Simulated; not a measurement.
## ZnS (F-43m): H_S, q = 0

Wanted: the geometry of H_S at charge 0 in ZnS (F-43m), and the states that it brings. We take a cell of 54 host atoms with 1 S taken out and 1 H put in.

Main program and level: unnamed code; plane-wave PAW DFT, r2SCAN; relaxation and single points of a defect supercell.

### 1. The starting structure

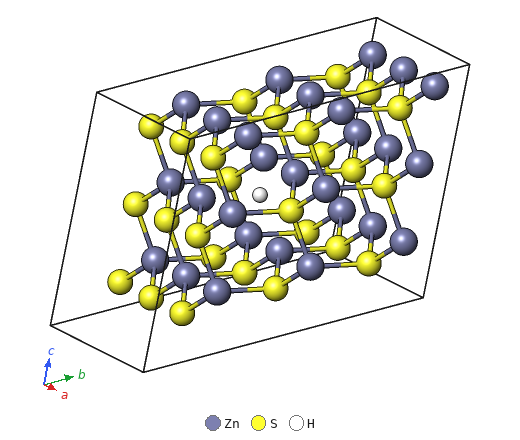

Start, viewed slightly off an axis; zinc blue, sulfur yellow, hydrogen white.

The cell holds 54 atoms: 27 Zn, 26 S and 1 H. Its edges and angles: a = 11.435 Å, b = 11.435 Å, c = 11.435 Å, α = 60.0°, β = 60.0°, γ = 60.0°. It derives from ZnS (space group F-43m). Nearest the centre at fractional (0.250, 0.583, 0.583): H10 at 0.00 Å, Zn35 at 2.33 Å, Zn17 at 2.33 Å, Zn29 at 2.33 Å, Zn33 at 2.33 Å, S16 at 3.81 Å, S12 at 3.81 Å, S52 at 3.81 Å.

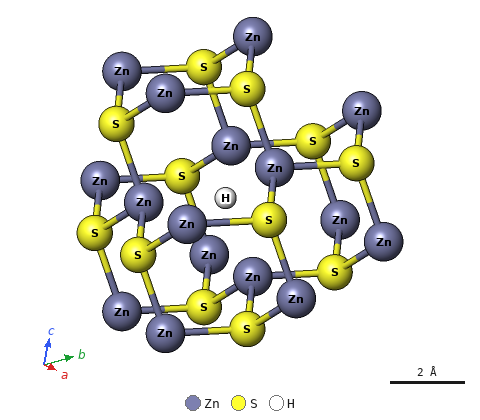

The atoms within 5 Å of the centre.

As a file:

```xyz
54
Lattice="0.0000 8.0855 8.0855 8.0855 0.0000 8.0855 8.0855 8.0855 0.0000" Properties=species:S:1:pos:R:3 pbc="T T T"
Zn    0.0000    0.0000    0.0000
S     4.0427    4.0427    4.0427
Zn    2.6952    2.6952    0.0000
S     6.7379    6.7379    4.0427
Zn    5.3903    5.3903    0.0000
S     9.4331    9.4331    4.0427
Zn    2.6952    0.0000    2.6952
S     6.7379    4.0427    6.7379
Zn    5.3903    2.6952    2.6952
H     9.4331    6.7379    6.7379
Zn    8.0855    5.3903    2.6952
S    12.1282    9.4331    6.7379
Zn    5.3903    0.0000    5.3903
S     9.4331    4.0427    9.4331
Zn    8.0855    2.6952    5.3903
S    12.1282    6.7379    9.4331
Zn   10.7806    5.3903    5.3903
S    14.8234    9.4331    9.4331
Zn    0.0000    2.6952    2.6952
S     4.0427    6.7379    6.7379
Zn    2.6952    5.3903    2.6952
S     6.7379    9.4331    6.7379
Zn    5.3903    8.0855    2.6952
S     9.4331   12.1282    6.7379
Zn    2.6952    2.6952    5.3903
S     6.7379    6.7379    9.4331
Zn    5.3903    5.3903    5.3903
S     9.4331    9.4331    9.4331
Zn    8.0855    8.0855    5.3903
S    12.1282   12.1282    9.4331
Zn    5.3903    2.6952    8.0855
S     9.4331    6.7379   12.1282
Zn    8.0855    5.3903    8.0855
S    12.1282    9.4331   12.1282
Zn   10.7806    8.0855    8.0855
S    14.8234   12.1282   12.1282
Zn    0.0000    5.3903    5.3903
S     4.0427    9.4331    9.4331
Zn    2.6952    8.0855    5.3903
S     6.7379   12.1282    9.4331
Zn    5.3903   10.7806    5.3903
S     9.4331   14.8234    9.4331
Zn    2.6952    5.3903    8.0855
S     6.7379    9.4331   12.1282
Zn    5.3903    8.0855    8.0855
S     9.4331   12.1282   12.1282
Zn    8.0855   10.7806    8.0855
S    12.1282   14.8234   12.1282
Zn    5.3903    5.3903   10.7806
S     9.4331    9.4331   14.8234
Zn    8.0855    8.0855   10.7806
S    12.1282   12.1282   14.8234
Zn   10.7806   10.7806   10.7806
S    14.8234   14.8234   14.8234
```

Screening for the image-charge correction: ε∞ = 6.09, ε0 = 9.21, computed on the host (DFPT, PBEsol, on the r2SCAN cell), and a cell off the functional's own equilibrium shifts the ionic part.

The cell's shortest repeat is 11.4 Å.

The total moment is held at 1 μB.

### 2. Geometry, r2SCAN

Each atom starts 0.05 Å or so off its site in a random direction: a symmetric start keeps its symmetry, and would miss off-centre moves and Jahn–Teller distortions. Forces are taken at one point at (¼, ¼, ¼). The electron count is odd, so at least one spin is unpaired; this run locks the moment at 1 μB.

Input file q0_M1.relax/input.yaml:

```yaml
crystal:
  lattice:
    - [0.0, 2.69516123, 2.69516123]
    - [2.69516123, 0.0, 2.69516123]
    - [2.69516123, 2.69516123, 0.0]
  atoms:
    - { symbol: Zn, position: [0.0, 0.0, 0.0] }
    - { symbol: S, position: [0.75, 0.75, 0.75] }
  supercell: [3, 3, 3]
  defects: [{ substitution: { at: 9, symbol: H } }]
basis:
  ecutwfc: 500
  xc_grid: 2
hamiltonian:
  xc: r2scan
  pseudopotentials: { kind: paw, paw: { folder: soft_1 } }
kpoints:
  mp_grid: { grid: [1, 1, 1], shift: [0.25, 0.25, 0.25] }
magnetization:
  spin_polarized: true
  initial_magnetization: 1
  spin_locking: { lock_magnetization: hard }
scf:
  occupations: { method: fixed }
  max_iter: 80
output:
  forces: true
  charged_corrections: { epsilon: 6.09, static_epsilon: 9.21 }
relax:
  f_tol: 0.02
  max_steps: 80
  random_displacement: { amplitude: 0.05, seed: 5278 }
checkpoint:
  write: "../q0_M1.relax.run"
  compress: false
  write_wavefunctions: true
  write_every: 100000
```

Launch:

```sh
dft run input.yaml --threads 4 --pin off --max-ram 15073MiB --backend cpu --events-out ev --progress --plain --runs-dir out
```

Numbers of over 12 decimals in the logs are rounded to 6 here.

The log of the run:

```text
[... repeated set-up lines and file paths are left out, and long positions are rounded to six places ...]
Warning: This run holds its total moment fixed (magnetization.spin_locking.lock_magnetization: hard) and mixes its density by anderson or broyden (scf.mixing.algorithm, typed or taken by auto). [...]
Engine: dft, aarch64-unknown-linux-gnu
Pseudopotentials: kind: paw
Pseudopotential: Zn, paw, valence charge 12, recommended cutoff 500 eV (meta_gga), soft_1/Zn.paw
Pseudopotential: S, paw, valence charge 6, recommended cutoff 500 eV (meta_gga), soft_1/S.paw
Pseudopotential: H, paw, valence charge 1, recommended cutoff 500 eV (meta_gga), soft_1/H.paw
Functional definition: r2SCAN
  parameter k0 = 0.174
  parameter k1 = 0.065
  parameter a1 = 4.9479
  exchange = r2scan_x(k0 = k0, k1 = k1, a1 = a1)
  correlation = r2scan_c
Crystal: 54 atoms, lattice volume = 1057.178 Å³
Basis set: ecut = 500 eV, 26813 PW (Γ), exchange–correlation on 180×180×180 points (8 copies of the dense FFT grid, shifted against one another)
Bands: 295, of which v1, the nominal top of the filled ones, is band 241 counted from 1 (240 counted from 0)
Symmetry: 1 space group operations
k-points: 1
Non-local potential: Zn, projectors of the file, l = 0: 2, l = 1: 2, l = 2: 3, l = 3: 1
Non-local potential: S, projectors of the file, l = 0: 2, l = 1: 2, l = 2: 1
Non-local potential: H, projectors of the file, l = 0: 2, l = 1: 1
PAW form: soft (Blöchl's): semilocal exchange-correlation on the pseudo side does not see the compensation charge
PAW frozen core: Zn, regenerated for the run's functional (the file was generated under x = pbe(κ = 0.804, μ = 0.219515), c = pbe(β = 0.066725))
PAW frozen core: S, regenerated for the run's functional (the file was generated under x = pbe(κ = 0.804, μ = 0.219515), c = pbe(β = 0.066725))
PAW one-centre angular grid: Zn, 590 points (default); XC on 160 Gauss nodes
PAW one-centre angular grid: S, 302 points (default); XC on 160 Gauss nodes
PAW one-centre angular grid: H, 302 points (default); XC on 160 Gauss nodes
Starting moments: Σ|m| = 1 μB on 54 of 54 sites
Initial wavefunctions: pseudopotential atomic-orbital guess
Functional: x = r2scan, c = r2scan; τ floored in thin density (d = 2e-4 eV/Å³)
SCF iter   1: F=—  HF=-113406.845481 eV  |F-HF|=—  |Δ(HF+E_count)|=         —  Δρ=2.74e-2 (↑2.55e-2 ↓2.74e-2)  dr2=1.67e1  dr2_τ=9.95e-2  dr2_m=3.50e-2  M=1.000 μB ∫|m|=1.004 μB  β_m=1.20  ethr=3.10e-3  ⟨swp⟩=5.0  Hψ=2152  notcnv=0  defer=102
preconditioner: auto → Resta (q_TF=auto, 2.393 Å⁻¹)  ε∞=5.5  [insulator: Δε(μ)=0.509 eV  Ē_g=11.849 eV  n_scr=258 (ndim 8)  ℏωp=25.0 eV  f_vac=0.001  ε∞_Penn≈5.5]
spin=Collinear: Resta preconditioning applied to the charge; magnetization (m = ρ↑ − ρ↓) channel mixes plain (no charge-response kernel on spin).
SCF iter   2: F=—  HF=-113405.483506 eV  |F-HF|=—  |Δ(HF+E_count)|=    1.36e0  Δρ=1.55e-2 (↑1.55e-2 ↓1.53e-2)  dr2=6.82e0  dr2_τ=1.20e-2  dr2_m=2.66e-3  M=1.000 μB ∫|m|=1.078 μB  β_m=1.20  ethr=3.10e-3  ⟨swp⟩=2.5  Hψ=981  notcnv=0  defer=102  κ⁻¹=1.0e0(r=1)
SCF iter   3: F=—  HF=-113405.269136 eV  |F-HF|=—  |Δ(HF+E_count)|=   2.14e-1  Δρ=5.70e-3 (↑5.57e-3 ↓5.70e-3)  dr2=1.26e0  dr2_τ=3.04e-3  dr2_m=3.85e-3  M=1.000 μB ∫|m|=1.120 μB  β_m=1.20  ethr=1.42e-3  ⟨swp⟩=3.5  Hψ=971  notcnv=0  defer=102  κ⁻¹=4.1e-2(r=2)
SCF iter   4: F=—  HF=-113405.266196 eV  |F-HF|=—  |Δ(HF+E_count)|=   2.94e-3  Δρ=2.23e-3 (↑1.89e-3 ↓2.23e-3)  dr2=1.33e-1  dr2_τ=7.75e-4  dr2_m=3.50e-3  M=1.000 μB ∫|m|=1.096 μB  β_m=1.20  ethr=2.61e-4  ⟨swp⟩=3.5  Hψ=1224  notcnv=0  defer=103  κ⁻¹=1.1e-2(r=3)
SCF iter   5: F=—  HF=-113405.311277 eV  |F-HF|=—  |Δ(HF+E_count)|=   4.51e-2  Δρ=1.48e-3 (↑1.48e-3 ↓1.39e-3)  dr2=6.14e-2  dr2_τ=2.85e-4  dr2_m=1.90e-4  M=1.000 μB ∫|m|=1.090 μB  β_m=1.20  ethr=2.76e-5  ⟨swp⟩=2.0  Hψ=610  notcnv=0  defer=105  κ⁻¹=1.9e-3(r=4)
SCF iter   6: F=—  HF=-113405.321717 eV  |F-HF|=—  |Δ(HF+E_count)|=   1.04e-2  Δρ=4.26e-4 (↑3.57e-4 ↓4.26e-4)  dr2=5.52e-3  dr2_τ=4.04e-5  dr2_m=2.37e-4  M=1.000 μB ∫|m|=1.088 μB  β_m=1.20  ethr=1.28e-5  ⟨swp⟩=3.0  Hψ=656  notcnv=0  defer=105  κ⁻¹=5.1e-4(r=5)
SCF iter   7: F=—  HF=-113405.323030 eV  |F-HF|=—  |Δ(HF+E_count)|=   1.31e-3  Δρ=2.63e-4 (↑2.61e-4 ↓2.63e-4)  dr2=2.30e-3  dr2_τ=1.28e-5  dr2_m=3.51e-5  M=1.000 μB ∫|m|=1.088 μB  β_m=1.20  ethr=1.15e-6  ⟨swp⟩=2.0  Hψ=769  notcnv=0  defer=105  κ⁻¹=6.6e-5(r=6)
SCF iter   8: F=—  HF=-113405.324101 eV  |F-HF|=—  |Δ(HF+E_count)|=   1.07e-3  Δρ=1.60e-4 (↑1.59e-4 ↓1.60e-4)  dr2=9.12e-4  dr2_τ=3.43e-6  dr2_m=1.29e-6  M=1.000 μB ∫|m|=1.091 μB  β_m=1.20  ethr=4.79e-7  ⟨swp⟩=2.5  Hψ=923  notcnv=0  defer=105  κ⁻¹=2.0e-5(r=7)
SCF iter   9: F=—  HF=-113405.324922 eV  |F-HF|=—  |Δ(HF+E_count)|=   8.21e-4  Δρ=9.32e-5 (↑9.32e-5 ↓8.13e-5)  dr2=2.10e-4  dr2_τ=7.34e-7  dr2_m=3.85e-6  M=1.000 μB ∫|m|=1.091 μB  β_m=1.20  ethr=1.90e-7  ⟨swp⟩=2.0  Hψ=922  notcnv=0  defer=105  κ⁻¹=4.6e-6(r=8)
SCF iter  10: F=—  HF=-113405.324969 eV  |F-HF|=—  |Δ(HF+E_count)|=   4.71e-5  Δρ=5.10e-5 (↑5.10e-5 ↓5.07e-5)  dr2=7.52e-5  dr2_τ=2.16e-7  dr2_m=1.66e-7  M=1.000 μB ∫|m|=1.090 μB  β_m=1.20  ethr=4.37e-8  ⟨swp⟩=2.5  Hψ=652  notcnv=0  defer=105  κ⁻¹=2.4e-6(r=8)
SCF iter  11: F=—  HF=-113405.324927 eV  |F-HF|=—  |Δ(HF+E_count)|=   4.24e-5  Δρ=1.82e-5 (↑1.80e-5 ↓1.82e-5)  dr2=1.10e-5  dr2_τ=3.82e-8  dr2_m=1.10e-7  M=1.000 μB ∫|m|=1.090 μB  β_m=1.20  ethr=1.56e-8  ⟨swp⟩=2.0  Hψ=629  notcnv=0  defer=105  κ⁻¹=2.6e-6(r=8)
SCF iter  12: F=-113405.324919 eV  HF=-113405.324913 eV  |F-HF|=5.91e-6  |Δ(HF+E_count)|=   1.39e-5  Δρ=1.03e-5 (↑1.03e-5 ↓1.02e-5)  dr2=1.35e-6  dr2_τ=1.03e-8  dr2_m=1.67e-8  M=1.000 μB ∫|m|=1.090 μB  ethr=2.08e-9  ⟨swp⟩=4.0  Hψ=1989  notcnv=0
SCF 1 converged in 12 iterations: F = -113405.324919 eV  dr2 = 1.35e-6
  greatest PAW one-centre occupation: 0.984 electrons in one spin orbital (limit 2), on the Zn atom at site 16 (counted from 0), in its partial waves of l = 2
relax step   1: F+E_penalty+E_count = -113405.32491891 eV  Δ(F+E_penalty+E_count) = +0.000e0 eV  max|allowed force component| = 7.735e-1 eV/Å  Δτ_max = 0.0000 Å  (12 SCF iters, dr2 threshold 1.00e-5 eV, accepted)
[... the SCF cycles and remarks between the steps are left out from here to the last step ...]
relax step   2: F+E_penalty+E_count = -113405.85639675 eV  Δ(F+E_penalty+E_count) = -5.315e-1 eV  max|allowed force component| = 4.777e-1 eV/Å  Δτ_max = 0.1152 Å  (8 SCF iters, dr2 threshold 3.74e-5 eV, accepted)
[...]
relax step  13: F+E_penalty+E_count = -113406.57701411 eV  Δ(F+E_penalty+E_count) = -5.854e-4 eV  max|allowed force component| = 2.060e-2 eV/Å  Δτ_max = 0.0126 Å  (8 SCF iters, accepted)
SCF iter   1: F=—  HF=-113406.575025 eV  |F-HF|=—  |Δ(HF+E_count)|=         —  Δρ=1.39e-4 (↑1.39e-4 ↓1.38e-4)  dr2=4.68e-4  dr2_τ=4.39e-4  dr2_m=5.20e-6  M=1.000 μB ∫|m|=1.132 μB  β_m=1.20  ethr=7.93e-7  ⟨swp⟩=5.0  Hψ=1485  notcnv=0  defer=105
SCF iter   2: F=—  HF=-113406.576611 eV  |F-HF|=—  |Δ(HF+E_count)|=   1.59e-3  Δρ=1.03e-4 (↑1.03e-4 ↓1.00e-4)  dr2=2.39e-4  dr2_τ=8.79e-7  dr2_m=4.07e-7  M=1.000 μB ∫|m|=1.132 μB  β_m=1.20  ethr=9.74e-8  ⟨swp⟩=2.5  Hψ=1130  notcnv=0  defer=105  κ⁻¹=1.0e0(r=1)
SCF iter   3: F=—  HF=-113406.576617 eV  |F-HF|=—  |Δ(HF+E_count)|=   5.70e-6  Δρ=7.12e-5 (↑7.03e-5 ↓7.12e-5)  dr2=1.22e-4  dr2_τ=3.80e-7  dr2_m=9.70e-8  M=1.000 μB ∫|m|=1.132 μB  β_m=1.20  ethr=4.97e-8  ⟨swp⟩=1.5  Hψ=491  notcnv=0  defer=103  κ⁻¹=3.8e-2(r=2)
SCF iter   4: F=—  HF=-113406.576645 eV  |F-HF|=—  |Δ(HF+E_count)|=   2.86e-5  Δρ=1.22e-5 (↑1.09e-5 ↓1.22e-5)  dr2=7.11e-6  dr2_τ=1.65e-8  dr2_m=2.08e-7  M=1.000 μB ∫|m|=1.132 μB  β_m=1.20  ethr=2.53e-8  ⟨swp⟩=2.0  Hψ=919  notcnv=0  defer=100  κ⁻¹=2.7e-3(r=3)
SCF iter   5: F=—  HF=-113406.577283 eV  |F-HF|=—  |Δ(HF+E_count)|=   6.38e-4  Δρ=7.68e-6 (↑7.48e-6 ↓7.68e-6)  dr2=3.38e-6  dr2_τ=5.77e-9  dr2_m=1.73e-8  M=1.000 μB ∫|m|=1.132 μB  β_m=1.20  ethr=1.48e-9  ⟨swp⟩=2.0  Hψ=906  notcnv=0  defer=100  κ⁻¹=1.7e-3(r=4)
SCF iter   6: F=—  HF=-113406.577284 eV  |F-HF|=—  |Δ(HF+E_count)|=   2.72e-7  Δρ=2.92e-6 (↑2.91e-6 ↓2.92e-6)  dr2=4.39e-7  dr2_τ=1.56e-9  dr2_m=8.49e-9  M=1.000 μB ∫|m|=1.132 μB  β_m=1.20  ethr=7.02e-10  ⟨swp⟩=2.5  Hψ=920  notcnv=0  defer=100  κ⁻¹=2.5e-4(r=5)
SCF iter   7: F=—  HF=-113406.577284 eV  |F-HF|=—  |Δ(HF+E_count)|=   1.53e-7  Δρ=1.48e-6 (↑1.41e-6 ↓1.48e-6)  dr2=9.27e-8  dr2_τ=3.54e-10  dr2_m=1.21e-9  M=1.000 μB ∫|m|=1.132 μB  β_m=1.20  ethr=2.08e-11  ⟨swp⟩=3.0  Hψ=2264  notcnv=0  κ⁻¹=7.6e-5(r=6)
SCF iter   8: F=-113406.577284 eV  HF=-113406.577284 eV  |F-HF|=1.18e-8  |Δ(HF+E_count)|=   4.82e-8  Δρ=7.25e-7 (↑7.25e-7 ↓7.03e-7)  dr2=2.49e-8  dr2_τ=8.34e-11  dr2_m=1.50e-10  M=1.000 μB ∫|m|=1.132 μB  ethr=1.93e-11  ⟨swp⟩=4.0  Hψ=1641  notcnv=0
SCF 14 converged in 8 iterations: F = -113406.577284 eV  dr2 = 2.49e-8
relax step  14: F+E_penalty+E_count = -113406.57728383 eV  Δ(F+E_penalty+E_count) = -2.697e-4 eV  max|allowed force component| = 9.171e-3 eV/Å  Δτ_max = 0.0075 Å  (8 SCF iters, accepted)
NSCF: frozen V_eff on 1 k-points
the band table was solved once a step of the walk had ended and its energy, with any forces and stress, was formed, with the checks that follow a solve (2627 applications of the Hamiltonian). They found nothing against the state; [...]
iter 1 solved again at ethr=5.17e-12 eV; its pass at ethr=3.10e-3 eV (dr2=2.49e-8 eV) is discarded
SCF iter   1: F=—  HF=-113406.577284 eV  |F-HF|=—  |Δ(HF+E_count)|=         —  Δρ=7.25e-7 (↑7.25e-7 ↓7.04e-7)  dr2=2.49e-8  dr2_τ=8.28e-11  dr2_m=1.50e-10  M=1.000 μB ∫|m|=1.132 μB  β_m=1.20  ethr=5.17e-12  ⟨swp⟩=2.0  Hψ=2119  notcnv=0
SCF iter   2: F=-113406.577284 eV  HF=-113406.577284 eV  |F-HF|=7.45e-9  |Δ(HF+E_count)|=   7.13e-9  Δρ=5.55e-7 (↑5.55e-7 ↓5.54e-7)  dr2=1.58e-8  dr2_τ=4.46e-11  dr2_m=9.93e-12  M=1.000 μB ∫|m|=1.132 μB  ethr=5.17e-12  ⟨swp⟩=3.0  Hψ=1430  notcnv=0
SCF 15 converged in 2 iterations: F = -113406.577284 eV  dr2 = 1.58e-8
NSCF: frozen V_eff on 1 k-points
the band table was solved once a step of the walk had ended and its energy, with any forces and stress, was formed, with the checks that follow a solve (1805 applications of the Hamiltonian). They found nothing against the state; [...]
SCF converged after 2 iterations
Stability not checked: this state was not tested for a lower state beside it, because the mixer in use, unlike msr1, does not test its closes by its own steps (another_mixer; see scf.mixing.algorithm and scf.lower_state_search)
Magnetization: 1.0000 μB (241.0000 up, 240.0000 down)
Absolute magnetization: 1.1483 μB (∫|ρ↑−ρ↓|, with the PAW one-centre terms)
Spin contamination: 0.0049 ħ² per cell (⟨S²⟩ above its minimum at these occupations)
Per-site moments (μB) at R_I (Å): [(-2.8747552742527883e-6, 0.959777), (0.00123225, 0.961547), (6.556448267189717e-5, 0.959390), [... 51 left out ...]
Free energy (F): -113406.577284 eV
Harris-Foulkes:  -113406.577284 eV  (|F-HF|=7.45e-9)
Internal energy: -113406.577284 eV  (E = F + TS)
E sigma→0 (E₀):  -113406.577284 eV
Fermi energy:    6.984006 (↑ 6.984006, ↓ 5.324658) eV
--- Per-component energies (eV) ---
  E_band       = -108.794659
  E_kinetic    = 6706.980027
  E_local      = -61416.562153  (includes V_loc(G=0)·N_el)
  E_nonlocal   = 23210.132539
  E_hartree    = 23484.097094
  E_xc         = -4077.498057
  E_vxc        = -3710.443712  (∫ρ·V_xc dr)
  E_paw        = -67786.120594  (= ΣΔE_a)
  E_vpaw       = -12047.170177  (= ΣTr[D̂ρ^β])
  E_aug_tail   = 0.001830  (compensation charges beyond the density's cutoff)
  E_vtau       = 180.073342  (kinetic-family band-sum trace: ∫τ·v_τ [+ j·A + Jᵃ·Aᵃ] dr)
  E_ewald      = -33519.823381
  E_core_change = -7.784590  (= ΣΔE_core)
  E_smearing   = -0.000000  (= −TS)
  E_closure    = 0.000000  (closes the sum)
  Σ components = -113406.577284   (vs F -113406.577284, Δ=0.00e0)
--- Forces (eV/Å), atoms counted from 1 ---
  atom   1  Zn     0.00077702    -0.00111417     0.00150683
  atom   2  S     -0.00356018    -0.00144766    -0.00320146
  [... 7 atoms left out ...]
  atom  10  H      0.00916852     0.00865400     0.00106254
  [... 1 atom left out ...]
  atom  12  S     -0.00067821     0.00096661    -0.00244376
  [... 3 atoms left out ...]
  atom  16  S      0.00175933     0.00120419    -0.00179845
  atom  17  Zn    -0.00359960    -0.00133506     0.00280874
  [... 10 atoms left out ...]
  atom  28  S      0.00229393     0.00109745    -0.00191635
  atom  29  Zn    -0.00020522    -0.00383232     0.00061499
  [... 3 atoms left out ...]
  atom  33  Zn    -0.00428139    -0.00491706     0.00012888
  [... 1 atom left out ...]
  atom  35  Zn    -0.00342403    -0.00065159     0.00351389
  [... 12 atoms left out ...]
  atom  48  S     -0.00066127     0.00437045    -0.00421871
  [... 3 atoms left out ...]
  atom  52  S     -0.00175746    -0.00182215    -0.00059060
  [... 2 atoms left out ...]
  max |Σ_I F_I| component: 3.93e-4 eV/Å
--- Band table (eV) ---
  k-point 0 ↑: bands = ["-8.1898", "-7.8153", "-7.6386", "-7.6157", [... 287 left out ...] "12.7014", "12.7707", "12.7774", "12.7979"]
  k-point 0 ↓: bands = ["-8.1792", "-7.8031", "-7.6224", "-7.6042", [... 287 left out ...] "12.7352", "12.7877", "12.7935", "12.8293"]
--- Relaxed structure (14 steps of the walk, 14 accepted, 0 SCFs on fresh bases) ---
  F+E_penalty+E_count = -113406.57728383 eV   max|allowed force component| = 9.171e-3 eV/Å
  atoms:
    - { symbol: Zn, position: [-0.001559, -0.002109, 0.001535] }
    - { symbol: S, position: [0.249377, 0.256762, 0.246691] }
    [... 7 atoms left out ...]
    - { symbol: H, position: [0.312789, 0.645871, 0.525501] }
    [... 1 atom left out ...]
    - { symbol: S, position: [0.254789, 0.587931, 0.900901] }
    [... 3 atoms left out ...]
    - { symbol: S, position: [0.248459, 0.922213, 0.580724] }
    - { symbol: Zn, position: [0.009244, 0.641317, 0.672484] }
    [... 10 atoms left out ...]
    - { symbol: S, position: [0.589055, 0.581619, 0.580729] }
    - { symbol: Zn, position: [0.308209, 0.342384, 0.672420] }
    [... 3 atoms left out ...]
    - { symbol: Zn, position: [0.337579, 0.670699, 0.350844] }
    [... 1 atom left out ...]
    - { symbol: Zn, position: [0.341363, 0.674569, 0.641986] }
    [... 12 atoms left out ...]
    - { symbol: S, position: [0.916308, 0.578512, 0.921248] }
    [... 3 atoms left out ...]
    - { symbol: S, position: [0.921526, 0.900199, 0.589147] }
    [... 2 atoms left out ...]
```

Run time: 12 min. Hardware: 4 threads of Arm Neoverse V2, shared host; peak memory 4.9 GiB; 48 min of CPU time.

(Continued in part 2 of 2.)

[Logs are printed without paths, hosts, clocks, repeated set-up lines and the standing remarks that a program may print on its own settings, such as how far it seeks lower states.]

[Hosts, paths, dates, database ids (printed as entryN), source tags and the programs' standing remarks are cut or masked in the printed files.]

[A defect's name tells the site on which it was built; relaxed atoms can leave that site.]

[For some hosts the program warned that the k-mesh of the response run may be too coarse for force constants and the static dielectric constant; such warnings are not shown here.]
